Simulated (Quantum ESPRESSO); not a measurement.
# The crystal structure of InBi

InBi (space group P4/nmm, No. 129), a = 4.907 Å and c = 4.859 Å. The picture shows the structure after relaxing cell and atoms with PBEsol in Quantum ESPRESSO.

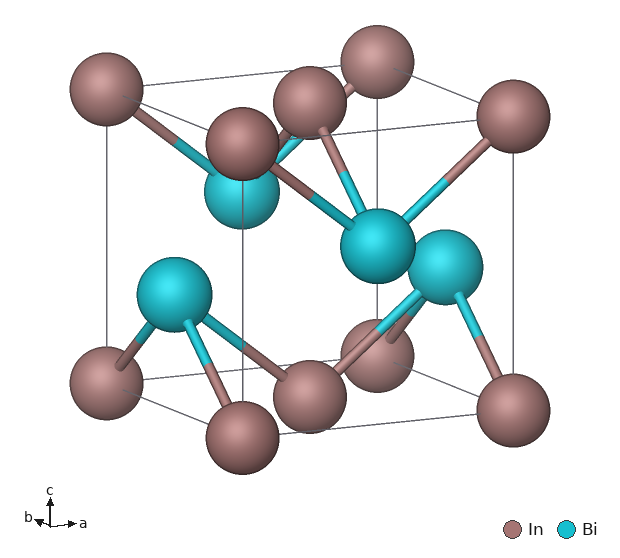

Thin lines mark the conventional cell.

Around each In lie four Bi, at the corners of a tetrahedron, 3.11 Å away. Around each Bi lie four In, 3.11 Å away.

With 2 formula units in a cell of 117.0 Å³ the density is 9.19 g/cm³.

Cost of the run (Quantum ESPRESSO's pw.x, cell relaxation, PBEsol, InBi, 4 atoms, k-mesh 6×6×6, cutoff 952.4 eV): 4.7 min of wall time on 4 MPI ranks of AMD EPYC 9R14 (Zen 4), shared host.

[This study's Quantum ESPRESSO runs used version 7.5.]
